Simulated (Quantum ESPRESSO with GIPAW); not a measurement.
# SiO₂: what the functional does to the shieldings

Quartz (SiO₂), space group P3₁21, No. 152. GIPAW with LDA, PBEsol and PBE, as programmed for Quantum ESPRESSO, gave the shielding tensors, after the atoms had been relaxed with PBE in the given cell. Atoms, cutoff and mesh are the same in all of them. The shieldings leave out the macroscopic shape term, which is the same for all sites.

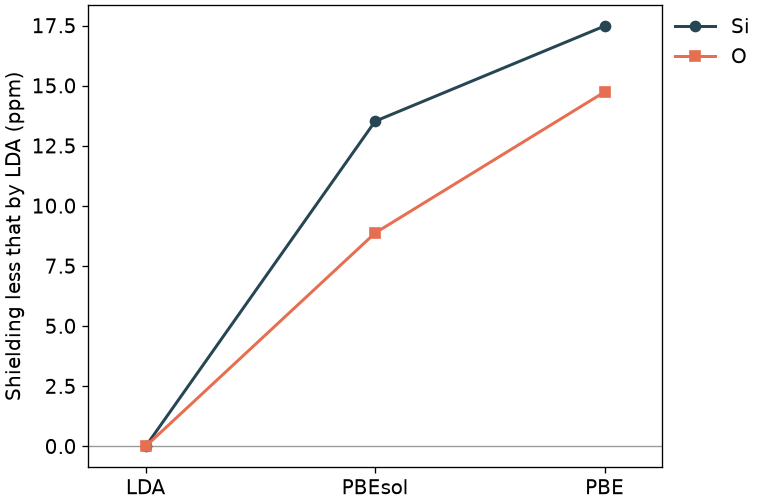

| site | neighbours | LDA (ppm) | PBEsol (ppm) | PBE (ppm) |
| --- | --- | --- | --- | --- |
| Si | four O at 1.62 Å, all of them bridging | 411.0 | 424.5 | 428.5 |
| O | the bridge Si–O–Si (angle 141°) | 190.1 | 199.0 | 204.8 |

Si answers more to the functional: its shielding spans 17.5 ppm, that of O 14.7 ppm. Shieldings of different functionals shouldn't be mixed: a shift needs its reference from the same one.

Values given without a source come from calculations.

Measured cost of this study's runs, whether or not they are used above (SiO2, 9 atoms, k-mesh 3×3×3, cutoff 55 Ry), all on 4 MPI ranks of Intel Xeon Platinum 8488C (Sapphire Rapids), shared host:

| program | run | level | wall time |
| --- | --- | --- | --- |
| Quantum ESPRESSO's pw.x | SCF | PBE | 49 s |
| Quantum ESPRESSO's gipaw.x | NMR shieldings | PBE | 2.4 min |
| Quantum ESPRESSO's pw.x | SCF | LDA | 26 s |
| Quantum ESPRESSO's gipaw.x | NMR shieldings | LDA | 2.3 min |
| Quantum ESPRESSO's pw.x | SCF | PBEsol | 35 s |
| Quantum ESPRESSO's gipaw.x | NMR shieldings | PBEsol | 2.5 min |

Each time is that of one step. Some steps read the files of earlier runs, which need not all be listed here.

[This study's Quantum ESPRESSO runs used a patched development version (8.0dev).]
